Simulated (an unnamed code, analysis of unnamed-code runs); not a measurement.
## V_S (site 2) in SrAl2S4 (Cccm), charge +1

One charge state (+1) of a vacancy in SrAl2S4 (Cccm), run in a cell of 56 host atoms with 1 S taken out.

Method: plane-wave PAW DFT, PBEsol; relaxation and single points of a defect supercell at fixed charge in a uniform background, in the unnamed code.

### 1. Set-up

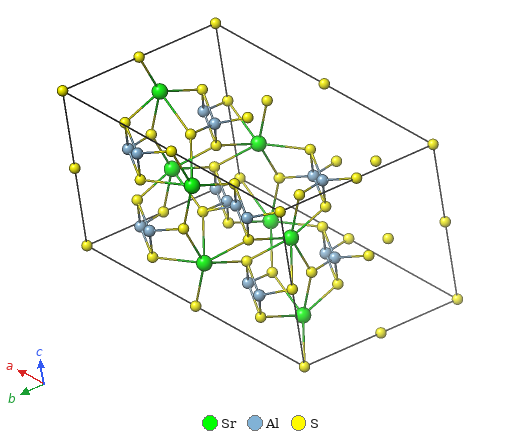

The cell as given, from a free direction (strontium green, aluminium light blue, sulfur yellow). Bonds to atoms that aren't drawn are left out. Some periodic images of atoms are drawn too.

The cell holds 55 atoms: 8 Sr, 16 Al and 31 S. Cell: a = 14.695 Å, b = 11.978 Å, c = 11.937 Å, α = 75.8°, β = 52.2°, γ = 52.0°. It derives from SrAl2S4 (space group Cccm). Nearest the centre at fractional (0.417, 0.417, 0.833): Al12 at 2.27 Å, Al14 at 2.27 Å, Sr6 at 3.11 Å, Sr8 at 3.11 Å, S48 at 3.44 Å, S52 at 3.45 Å, S49 at 3.45 Å, S30 at 3.75 Å. The cell carries charge +1.

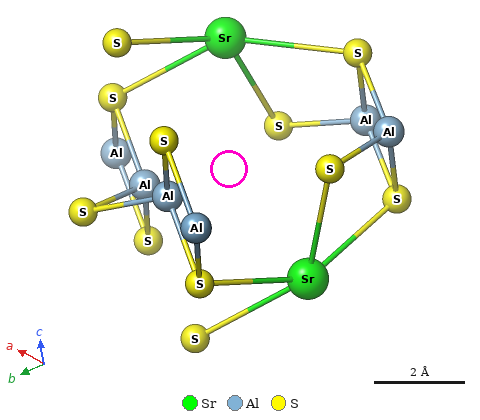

The atoms within 5 Å of the centre. A ring marks the centre wherever it is empty.

Screening for the image-charge correction: ε∞ = (5.15, 4.65, 4.64), ε0 = (9.32, 8.46, 7.92), from a response run on this crystal (DFPT, PBEsol) at that run's own cell.

The cell's shortest repeat is 11.8 Å.

The total moment is held at 1 μB.

### 2. Relaxing the atoms, PBEsol

Each atom starts 0.08 Å or so off its site in a random direction: a symmetric start keeps its symmetry, and would miss off-centre moves and Jahn–Teller distortions. Forces are taken at the zone centre alone. The cell holds 1 electron fewer than the neutral one, with a uniform background that keeps it neutral on the whole. The electron count is odd, so at least one spin is unpaired; this run locks the moment at 1 μB.

File qp1_M1.relax_smeared/input.yaml:

```yaml
crystal:
  lattice:
    - [0.0, 10.36681709, 10.41477452]
    - [5.91708563, 0.0, 10.41477452]
    - [5.91708563, 10.36681709, 0.0]
  atoms:
    - { symbol: Sr, position: [0.375, 0.875, 0.125] }
    - { symbol: Sr, position: [0.375, 0.875, 0.625] }
    - { symbol: Sr, position: [0.875, 0.375, 0.125] }
    - { symbol: Sr, position: [0.875, 0.375, 0.625] }
    - { symbol: Sr, position: [0.125, 0.625, 0.375] }
    - { symbol: Sr, position: [0.125, 0.625, 0.875] }
    - { symbol: Sr, position: [0.625, 0.125, 0.375] }
    - { symbol: Sr, position: [0.625, 0.125, 0.875] }
    - { symbol: Al, position: [0.11860939, 0.88139061, 0.11981368] }
    - { symbol: Al, position: [0.11860939, 0.88139061, 0.61981368] }
    - { symbol: Al, position: [0.61860939, 0.38139061, 0.11981368] }
    - { symbol: Al, position: [0.61860939, 0.38139061, 0.61981368] }
    - { symbol: Al, position: [0.38139061, 0.61860939, 0.38018632] }
    - { symbol: Al, position: [0.38139061, 0.61860939, 0.88018632] }
    - { symbol: Al, position: [0.88139061, 0.11860939, 0.38018632] }
    - { symbol: Al, position: [0.88139061, 0.11860939, 0.88018632] }
    - { symbol: Al, position: [0.36981368, 0.13018632, 0.36860939] }
    - { symbol: Al, position: [0.36981368, 0.13018632, 0.86860939] }
    - { symbol: Al, position: [0.86981368, 0.63018632, 0.36860939] }
    - { symbol: Al, position: [0.86981368, 0.63018632, 0.86860939] }
    - { symbol: Al, position: [0.13018632, 0.36981368, 0.13139061] }
    - { symbol: Al, position: [0.13018632, 0.36981368, 0.63139061] }
    - { symbol: Al, position: [0.63018632, 0.86981368, 0.13139061] }
    - { symbol: Al, position: [0.63018632, 0.86981368, 0.63139061] }
    - { symbol: S, position: [0.32363615, 0.67636385, 0.09106717] }
    - { symbol: S, position: [0.32363615, 0.67636385, 0.59106717] }
    - { symbol: S, position: [0.82363615, 0.17636385, 0.09106717] }
    - { symbol: S, position: [0.82363615, 0.17636385, 0.59106717] }
    - { symbol: S, position: [0.17636385, 0.82363615, 0.40893283] }
    - { symbol: S, position: [0.17636385, 0.82363615, 0.90893283] }
    - { symbol: S, position: [0.67636385, 0.32363615, 0.40893283] }
    - { symbol: S, position: [0.67636385, 0.32363615, 0.90893283] }
    - { symbol: S, position: [0.34106717, 0.15893283, 0.07363615] }
    - { symbol: S, position: [0.34106717, 0.15893283, 0.57363615] }
    - { symbol: S, position: [0.84106717, 0.65893283, 0.07363615] }
    - { symbol: S, position: [0.84106717, 0.65893283, 0.57363615] }
    - { symbol: S, position: [0.15893283, 0.34106717, 0.42636385] }
    - { symbol: S, position: [0.15893283, 0.34106717, 0.92636385] }
    - { symbol: S, position: [0.65893283, 0.84106717, 0.42636385] }
    - { symbol: S, position: [0.65893283, 0.84106717, 0.92636385] }
    - { symbol: S, position: [0.41743096, 0.91743096, 0.33256904] }
    - { symbol: S, position: [0.41743096, 0.91743096, 0.83256904] }
    - { symbol: S, position: [0.91743096, 0.41743096, 0.33256904] }
    - { symbol: S, position: [0.91743096, 0.41743096, 0.83256904] }
    - { symbol: S, position: [0.08256904, 0.08256904, 0.16743096] }
    - { symbol: S, position: [0.08256904, 0.08256904, 0.66743096] }
    - { symbol: S, position: [0.58256904, 0.58256904, 0.16743096] }
    - { symbol: S, position: [0.58256904, 0.58256904, 0.66743096] }
    - { symbol: S, position: [0.08256904, 0.58256904, 0.16743096] }
    - { symbol: S, position: [0.08256904, 0.58256904, 0.66743096] }
    - { symbol: S, position: [0.58256904, 0.08256904, 0.16743096] }
    - { symbol: S, position: [0.58256904, 0.08256904, 0.66743096] }
    - { symbol: S, position: [0.41743096, 0.41743096, 0.33256904] }
    - { symbol: S, position: [0.41743096, 0.41743096, 0.83256904] }
    - { symbol: S, position: [0.91743096, 0.91743096, 0.33256904] }
    - { symbol: S, position: [0.91743096, 0.91743096, 0.83256904] }
  supercell: [1, 1, 1]
  defects: [{ vacancy: 53 }]
total_charge: 1
basis:
  ecutwfc: 420
  xc_grid: 2
hamiltonian:
  xc: pbesol
kpoints:
  mp_grid: { grid: [1, 1, 1] }
magnetization:
  spin_polarized: true
  initial_magnetization: 1
  spin_locking: { lock_magnetization: hard }
scf:
  occupations: { method: fermi_dirac, width: 0.01 }
  max_iter: 60
output:
  forces: true
  charged_corrections: { epsilon: [5.15, 4.65, 4.64], static_epsilon: [9.32, 8.46, 7.92] }
relax:
  f_tol: 0.01
  max_steps: 80
  random_displacement: { amplitude: 0.08, seed: 7 }
checkpoint:
  write: "../qp1_M1.relax_smeared.run"
  compress: false
  write_wavefunctions: true
  write_every: 100000
```

Command:

```
$ dft run input.yaml --threads 4 --pin off --max-ram 7536MiB --backend cpu --events-out ev --progress --plain --runs-dir out
```

Numbers of over 12 decimals in the logs are rounded to 6 here.

What it wrote:

```text
[... repeated set-up lines and file paths are left out, and long positions are rounded to six places ...]
Engine: dft, x86_64-unknown-linux-gnu
Pseudopotentials: kind: paw
Pseudopotential: Sr, paw, valence charge 10, recommended cutoff 420 eV (normal), Sr.paw
Pseudopotential: Al, paw, valence charge 3, recommended cutoff 420 eV (normal), Al.paw
Pseudopotential: S, paw, valence charge 6, recommended cutoff 420 eV (normal), S.paw
Functional definition: PBEsol
  exchange = pbesol_x
  correlation = pbesol_c
Crystal: 55 atoms, lattice volume = 1277.713 Å³
Basis set: ecut = 420 eV, 24919 PW (Γ), exchange–correlation on 200×162×160 points (8 copies of the dense FFT grid, shifted against one another)
Bands: 212, of which v1, the nominal top of the filled ones, is band 157 counted from 1 (156 counted from 0)
Symmetry: 1 space group operations
k-points: 1
Non-local potential: Sr, projectors of the file, l = 0: 3, l = 1: 2, l = 2: 2
Non-local potential: Al, projectors of the file, l = 0: 2, l = 1: 2, l = 2: 1
Non-local potential: S, projectors of the file, l = 0: 2, l = 1: 2, l = 2: 2
PAW form: soft (Blöchl's): semilocal exchange-correlation on the pseudo side does not see the compensation charge
PAW frozen core: Sr, regenerated for the run's functional, and the local potential with it (the file was generated under x = pbe(κ = 0.804, μ = 0.219515), c = pbe(β = 0.066725))
PAW frozen core: Al, regenerated for the run's functional, and the local potential with it (the file was generated under x = pbe(κ = 0.804, μ = 0.219515), c = pbe(β = 0.066725))
PAW frozen core: S, regenerated for the run's functional, and the local potential with it (the file was generated under x = pbe(κ = 0.804, μ = 0.219515), c = pbe(β = 0.066725))
PAW one-centre angular grid: Sr, 110 points (default); XC on 64 Gauss nodes
PAW one-centre angular grid: Al, 110 points (default); XC on 64 Gauss nodes
PAW one-centre angular grid: S, 110 points (default); XC on 64 Gauss nodes
Initial density: superposition of atomic densities (chi_scale 0.1, normalization cell, long waves kept (reshape's long-wave potential 0.10 eV rms))
Starting moments: Σ|m| = 1 μB on 55 of 55 sites
Initial wavefunctions: pseudopotential atomic-orbital guess
Functional: x = pbesol(κ = 0.804, μ = 0.123457), c = pbesol(β = 0.046)
SCF iter   1: F=—  HF=-63857.172696 eV  |F-HF|=—  |Δ(HF+E_count)|=         —  Δρ=1.93e-2 (↑1.87e-2 ↓1.93e-2)  dr2=3.21e1  dr2_m=4.31e-2  M=1.000 μB ∫|m|=1.015 μB  β_m=0.30  ethr=3.10e-3  ⟨swp⟩=9.0  Hψ=2488  notcnv=0  defer=2
preconditioner: auto → Resta (q_TF=auto, 2.158 Å⁻¹)  ε∞=4.2  [insulator: Δε(μ)=1.332 eV  Ē_g=9.152 eV  σ=0.010 eV  W_gap=1.00  n_scr=192 (ndim 8)  ℏωp=16.4 eV  f_vac=0.000  D(μ)=0.00/eV (n_scr^D=0)  ε∞_Penn≈4.2]
spin=Collinear: Resta preconditioning applied to the charge; magnetization (m = ρ↑ − ρ↓) channel mixes plain (no charge-response kernel on spin).
SCF iter   2: F=—  HF=-63851.137617 eV  |F-HF|=—  |Δ(HF+E_count)|=    6.04e0  Δρ=1.38e-2 (↑1.33e-2 ↓1.38e-2)  dr2=1.66e1  dr2_m=2.56e-2  M=1.000 μB ∫|m|=1.017 μB  β_m=0.65  ethr=3.10e-3  ⟨swp⟩=4.0  Hψ=800  notcnv=0  defer=100
SCF iter   3: F=—  HF=-63844.961936 eV  |F-HF|=—  |Δ(HF+E_count)|=    6.18e0  Δρ=2.27e-3 (↑2.26e-3 ↓2.27e-3)  dr2=3.21e-1  dr2_m=3.07e-4  M=1.000 μB ∫|m|=1.051 μB  β_m=0.82  ethr=3.10e-3  ⟨swp⟩=5.0  Hψ=916  notcnv=0  defer=99
SCF iter   4: F=—  HF=-63844.998282 eV  |F-HF|=—  |Δ(HF+E_count)|=   3.63e-2  Δρ=4.62e-4 (↑4.62e-4 ↓4.44e-4)  dr2=2.07e-2  dr2_m=2.10e-5  M=1.000 μB ∫|m|=1.059 μB  β_m=0.91  ethr=1.03e-4  ⟨swp⟩=4.5  Hψ=688  notcnv=0  defer=96
SCF iter   5: F=—  HF=-63845.015621 eV  |F-HF|=—  |Δ(HF+E_count)|=   1.73e-2  Δρ=1.60e-4 (↑1.58e-4 ↓1.60e-4)  dr2=3.50e-3  dr2_m=1.77e-6  M=1.000 μB ∫|m|=1.056 μB  β_m=0.96  ethr=6.61e-6  ⟨swp⟩=4.0  Hψ=555  notcnv=0  defer=96
SCF iter   6: F=—  HF=-63845.021048 eV  |F-HF|=—  |Δ(HF+E_count)|=   5.43e-3  Δρ=7.26e-5 (↑7.10e-5 ↓7.26e-5)  dr2=7.32e-4  dr2_m=3.46e-7  M=1.000 μB ∫|m|=1.056 μB  β_m=0.98  ethr=1.12e-6  ⟨swp⟩=4.0  Hψ=560  notcnv=0  defer=96
SCF iter   7: F=—  HF=-63845.023214 eV  |F-HF|=—  |Δ(HF+E_count)|=   2.17e-3  Δρ=2.23e-5 (↑2.19e-5 ↓2.23e-5)  dr2=5.58e-5  dr2_m=7.95e-8  M=1.000 μB ∫|m|=1.056 μB  β_m=0.99  ethr=2.34e-7  ⟨swp⟩=3.0  Hψ=730  notcnv=0  defer=96
SCF iter   8: F=—  HF=-63845.023319 eV  |F-HF|=—  |Δ(HF+E_count)|=   1.05e-4  Δρ=7.74e-6 (↑7.56e-6 ↓7.74e-6)  dr2=6.08e-6  dr2_m=4.88e-9  M=1.000 μB ∫|m|=1.055 μB  β_m=0.98  ethr=1.78e-8  ⟨swp⟩=2.0  Hψ=636  notcnv=0  defer=96
SCF iter   9: F=-63845.023326 eV  HF=-63845.023326 eV  |F-HF|=1.57e-7  |Δ(HF+E_count)|=   7.06e-6  Δρ=2.05e-6 (↑2.01e-6 ↓2.05e-6)  dr2=4.12e-7  dr2_m=7.10e-10  M=1.000 μB ∫|m|=1.055 μB  ethr=7.99e-10  ⟨swp⟩=4.0  Hψ=1299  notcnv=0
SCF 1 converged in 9 iterations: F = -63845.023326 eV  dr2 = 4.12e-7
  greatest PAW one-centre occupation: 0.986 electrons in one spin orbital (limit 2), on the Sr atom at site 5 (counted from 0), in its partial waves of l = 0
relax step   1: F+E_penalty+E_count = -63845.02332610 eV  Δ(F+E_penalty+E_count) = +0.000e0 eV  max|allowed force component| = 1.634e0 eV/Å  Δτ_max = 0.0000 Å  (9 SCF iters, dr2 threshold 2.50e-6 eV, accepted)
[... the SCF cycles and remarks between the steps are left out from here to the last step ...]
relax step   2: F+E_penalty+E_count = -63846.40500988 eV  Δ(F+E_penalty+E_count) = -1.382e0 eV  max|allowed force component| = 9.649e-1 eV/Å  Δτ_max = 0.1987 Å  (6 SCF iters, dr2 threshold 1.00e-4 eV, accepted)
relax step   3: F+E_penalty+E_count = -63846.65380392 eV  Δ(F+E_penalty+E_count) = -2.488e-1 eV  max|allowed force component| = 1.714e-1 eV/Å  Δτ_max = 0.1251 Å  (6 SCF iters, dr2 threshold 5.82e-5 eV, accepted)
relax step   4: F+E_penalty+E_count = -63846.67284472 eV  Δ(F+E_penalty+E_count) = -1.904e-2 eV  max|allowed force component| = 6.346e-2 eV/Å  Δτ_max = 0.0444 Å  (6 SCF iters, dr2 threshold 1.84e-6 eV, accepted)
relax step   5: F+E_penalty+E_count = -63846.67421935 eV  Δ(F+E_penalty+E_count) = -1.375e-3 eV  max|allowed force component| = 1.048e-2 eV/Å  Δτ_max = 0.0198 Å  (6 SCF iters, dr2 threshold 2.52e-7 eV, accepted)
SCF iter   1: F=—  HF=-63846.673134 eV  |F-HF|=—  |Δ(HF+E_count)|=         —  Δρ=5.35e-5 (↑5.18e-5 ↓5.35e-5)  dr2=1.31e-4  dr2_m=6.15e-7  M=1.000 μB ∫|m|=1.051 μB  β_m=0.30  ethr=4.52e-7  ⟨swp⟩=5.0  Hψ=966  notcnv=0  defer=97
SCF iter   2: F=—  HF=-63846.673211 eV  |F-HF|=—  |Δ(HF+E_count)|=   7.68e-5  Δρ=3.87e-5 (↑3.73e-5 ↓3.87e-5)  dr2=6.55e-5  dr2_m=3.52e-7  M=1.000 μB ∫|m|=1.051 μB  β_m=0.65  ethr=4.20e-8  ⟨swp⟩=1.0  Hψ=488  notcnv=0  defer=97
SCF iter   3: F=—  HF=-63846.674341 eV  |F-HF|=—  |Δ(HF+E_count)|=   1.13e-3  Δρ=4.88e-6 (↑4.58e-6 ↓4.88e-6)  dr2=9.85e-7  dr2_m=1.63e-8  M=1.000 μB ∫|m|=1.051 μB  β_m=0.72  ethr=2.09e-8  ⟨swp⟩=2.0  Hψ=622  notcnv=0  defer=97
iter 4 did not close the SCF: its close was put off for a magnetic moment that had not settled (scf_convergence_deferred on its scf_iter line)
SCF iter   4: F=-63846.674341 eV  HF=-63846.674341 eV  |F-HF|=2.03e-8  |Δ(HF+E_count)|=   1.11e-7  Δρ=1.19e-6 (↑1.18e-6 ↓1.19e-6)  dr2=8.29e-8  dr2_m=2.33e-9  M=1.000 μB ∫|m|=1.051 μB  β_m=0.77  ethr=3.19e-11  ⟨swp⟩=4.5  Hψ=1356  notcnv=0
SCF iter   5: F=-63846.674342 eV  HF=-63846.674342 eV  |F-HF|=4.73e-9  |Δ(HF+E_count)|=   3.52e-8  Δρ=4.00e-7 (↑3.72e-7 ↓4.00e-7)  dr2=1.01e-8  dr2_m=2.62e-10  M=1.000 μB ∫|m|=1.051 μB  ethr=2.65e-11  ⟨swp⟩=2.0  Hψ=1158  notcnv=0
SCF 6 converged in 5 iterations: F = -63846.674342 eV  dr2 = 1.01e-8
relax step   6: F+E_penalty+E_count = -63846.67434151 eV  Δ(F+E_penalty+E_count) = -1.222e-4 eV  max|allowed force component| = 1.716e-3 eV/Å  Δτ_max = 0.0046 Å  (5 SCF iters, accepted)
NSCF: frozen V_eff on 1 k-points
the band table was solved once a step of the walk had ended and its energy, with any forces and stress, was formed, with the checks that follow a solve (2153 applications of the Hamiltonian). They found nothing against the state; [...]
SCF converged after 5 iterations
Magnetization: 1.0000 μB (157.0000 up, 156.0000 down)
Absolute magnetization: 1.0538 μB (∫|ρ↑−ρ↓|, with the PAW one-centre terms)
Spin contamination: 0.0031 ħ² per cell (⟨S²⟩ above its minimum at these occupations)
Per-site moments (μB) at R_I (Å): [(0.000945571, 1.258042), (0.000528396, 1.251104), (0.0009462, 1.257938), [... 52 left out ...]
Free energy (F): -63846.674342 eV
Harris-Foulkes:  -63846.674342 eV  (|F-HF|=4.73e-9)
Internal energy: -63846.674342 eV  (E = F + TS)
E sigma→0 (E₀):  -63846.674342 eV
Fermi energy:    5.548386 (↑ 6.303793, ↓ 5.169067) eV
--- Per-component energies (eV) ---
  E_band       = -1023.453021
  E_kinetic    = 5661.235379
  E_local      = -10517.362682  (includes V_loc(G=0)·N_el)
  E_nonlocal   = 2671.764196
  E_hartree    = 3094.091143
  E_xc         = -4993.853293
  E_vxc        = -4480.712438  (∫ρ·V_xc dr)
  E_paw        = -46542.451541  (= ΣΔE_a)
  E_vpaw       = -546.558963  (= ΣTr[D̂ρ^β])
  E_aug_tail   = -0.000001  (compensation charges beyond the density's cutoff)
  E_ewald      = -13223.398973
  E_core_change = 3.301432  (= ΣΔE_core)
  E_smearing   = -0.000000  (= −TS)
  E_closure    = 0.000000  (closes the sum)
  E_deformation_potential = 12.107046  (in the stress; not in F)
  Σ components = -63846.674342   (vs F -63846.674342, Δ=0.00e0)
--- Forces (eV/Å), atoms counted from 1 ---
  atom   1  Sr    -0.00031654    -0.00010545    -0.00005427
  atom   2  Sr     0.00022642     0.00046171     0.00023506
  [... 3 atoms left out ...]
  atom   6  Sr    -0.00021238    -0.00015051    -0.00025495
  [... 1 atom left out ...]
  atom   8  Sr     0.00015337     0.00156735    -0.00033321
  [... 3 atoms left out ...]
  atom  12  Al    -0.00011282    -0.00007790     0.00135523
  [... 1 atom left out ...]
  atom  14  Al    -0.00060282     0.00009729     0.00049982
  [... 3 atoms left out ...]
  atom  18  Al    -0.00008589    -0.00029337    -0.00171573
  [... 9 atoms left out ...]
  atom  28  S     -0.00000271     0.00030173     0.00062242
  [... 1 atom left out ...]
  atom  30  S      0.00069577    -0.00008764     0.00042768
  [... 17 atoms left out ...]
  atom  48  S      0.00005727    -0.00064830    -0.00029657
  atom  49  S      0.00027122     0.00029090     0.00010445
  [... 2 atoms left out ...]
  atom  52  S     -0.00043306    -0.00001624     0.00022094
  [... 3 atoms left out ...]
  max |Σ_I F_I| component: 1.57e-5 eV/Å
--- Charged-cell corrections in eV (Makov–Payne, q = +1.000 e, ε = [9.320, 8.460, 7.920]) ---
  F (periodic)     = -63846.674342  (uncorrected; the corrections below are reported, never added to it)
  E_corr1          = +0.223219  (monopole, q²α_M/2ε̄L, of the cell on which ε is isotropic)
  F Makov-Payne    = -63846.451123  (F + E_corr1; no measured alignment; for a localised charge, not one spread in a band: unchecked)
  no potential alignment in this run, which stands beside a crystal: run the host's input off dft write-host-input, and read the two finished runs by dft place-levels (neither reads a slab, a wire or a sheet, whose cell leaves a vacuum)
--- Band table (eV) ---
  k-point 0 ↑: bands = ["-29.3112", "-29.3111", "-29.1757", "-29.1753", [... 204 left out ...] "10.4764", "10.4945", "10.5234", "10.5461"]
  k-point 0 ↓: bands = ["-29.3090", "-29.3089", "-29.1755", "-29.1750", [... 204 left out ...] "10.4838", "10.5065", "10.5367", "10.5499"]
--- Relaxed structure (6 steps of the walk, 6 accepted, 0 SCFs on fresh bases) ---
  F+E_penalty+E_count = -63846.67434151 eV   max|allowed force component| = 1.716e-3 eV/Å
  atoms:
    - { symbol: Sr, position: [0.372516, 0.877322, 0.127171] }
    - { symbol: Sr, position: [0.371634, 0.881104, 0.623118] }
    [... 3 atoms left out ...]
    - { symbol: Sr, position: [0.108223, 0.636374, 0.882411] }
    [... 1 atom left out ...]
    - { symbol: Sr, position: [0.634276, 0.110348, 0.873243] }
    [... 3 atoms left out ...]
    - { symbol: Al, position: [0.624056, 0.389800, 0.611919] }
    [... 1 atom left out ...]
    - { symbol: Al, position: [0.387717, 0.626196, 0.874503] }
    [... 3 atoms left out ...]
    - { symbol: Al, position: [0.368999, 0.131765, 0.868546] }
    [... 9 atoms left out ...]
    - { symbol: S, position: [0.815411, 0.181661, 0.595937] }
    [... 1 atom left out ...]
    - { symbol: S, position: [0.179593, 0.817501, 0.907237] }
    [... 17 atoms left out ...]
    - { symbol: S, position: [0.586660, 0.588716, 0.662453] }
    - { symbol: S, position: [0.084641, 0.583100, 0.164309] }
    [... 2 atoms left out ...]
    - { symbol: S, position: [0.581003, 0.086753, 0.668213] }
    [... 3 atoms left out ...]
```

Elapsed: 33 s, on 4 threads of Intel Xeon 6975P-C (Granite Rapids), shared host; peak memory 2 GiB.

Step by step:

```
step  energy less that of the first step (eV)  largest force component (eV/Å)
   1                                   0.0000                          1.6341
   2                                  -1.3817                          0.9649
   3                                  -1.6305                          0.1714
   4                                  -1.6495                          0.0635
   5                                  -1.6509                          0.0105
   6                                  -1.6510                          0.0017
```

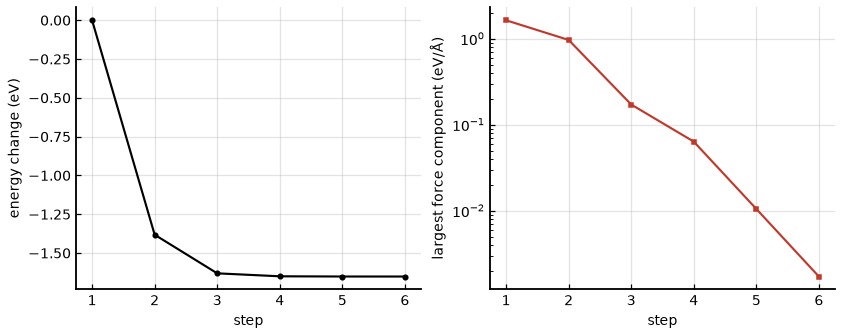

Energy and largest force along the relaxation.

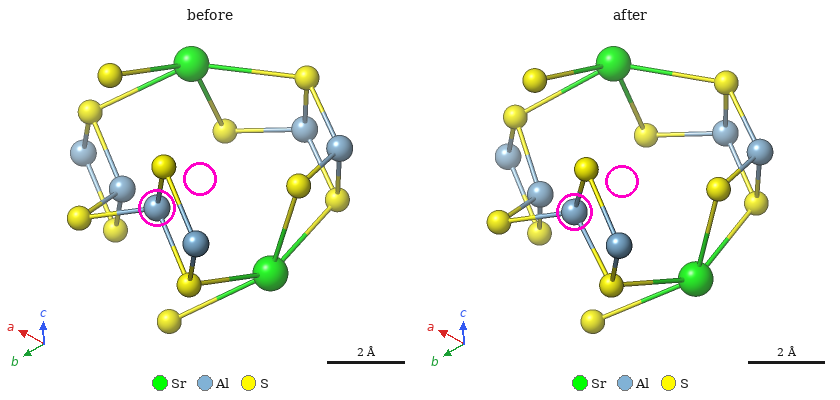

Before and after: the atoms that start within 5 Å of the centre. Al14, which moves most, is ringed if it is among them. A ring with no atom in it marks the empty centre.

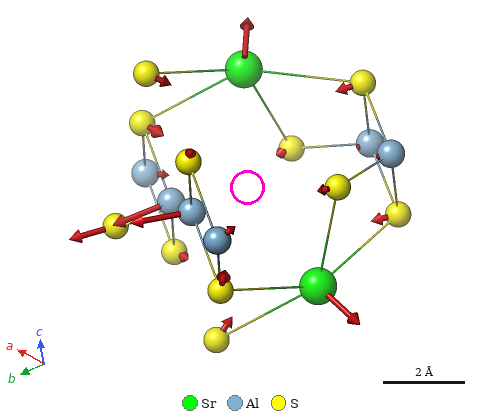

Displacements in the relaxation from the typed sites near the centre, exaggerated, the mean shift taken out; the longest in the cell stands for 0.15 Å. A ring marks the centre wherever it is empty.

The atoms that moved most (Å, from the sites as typed, ahead of the random displacement, the mean shift of all atoms taken out):

```
atom      dx      dy      dz  length
Al14   0.004   0.016   0.148   0.149
Al12  -0.004  -0.016   0.147   0.148
 Sr6   0.104  -0.088  -0.053   0.146
 Sr8  -0.104   0.087  -0.053   0.146
 S48   0.000   0.000   0.110   0.110
 S30  -0.053   0.025  -0.027   0.065
 S28   0.053  -0.025  -0.027   0.065
 Sr2   0.018  -0.045   0.032   0.058
```

The largest force component ends at 0.0017 eV/Å, within the tolerance of 0.01 eV/Å. The energy fell by 1.65 eV, counted from the randomly displaced start.

The atoms nearest to the centre after the run:

```
atom  distance (Å)
Al12         2.378
Al14         2.386
 Sr8         3.240
 Sr6         3.262
 S52         3.407
 S49         3.419
 S48         3.546
 S28         3.670
 S30         3.689
```

(Continued in part 2 of 2.)

[Logs are printed without paths, hosts, clocks, repeated set-up lines and the standing remarks that a program may print on its own settings, such as how far it seeks lower states.]

[Hosts, paths, dates, database ids (printed as entryN), source tags and the programs' standing remarks are cut or masked in the printed files.]

[A defect's name tells the site on which it was built; relaxed atoms can leave that site.]

[For some hosts the program warned that the k-mesh of the response run may be too coarse for force constants and the static dielectric constant; such warnings are not shown here.]
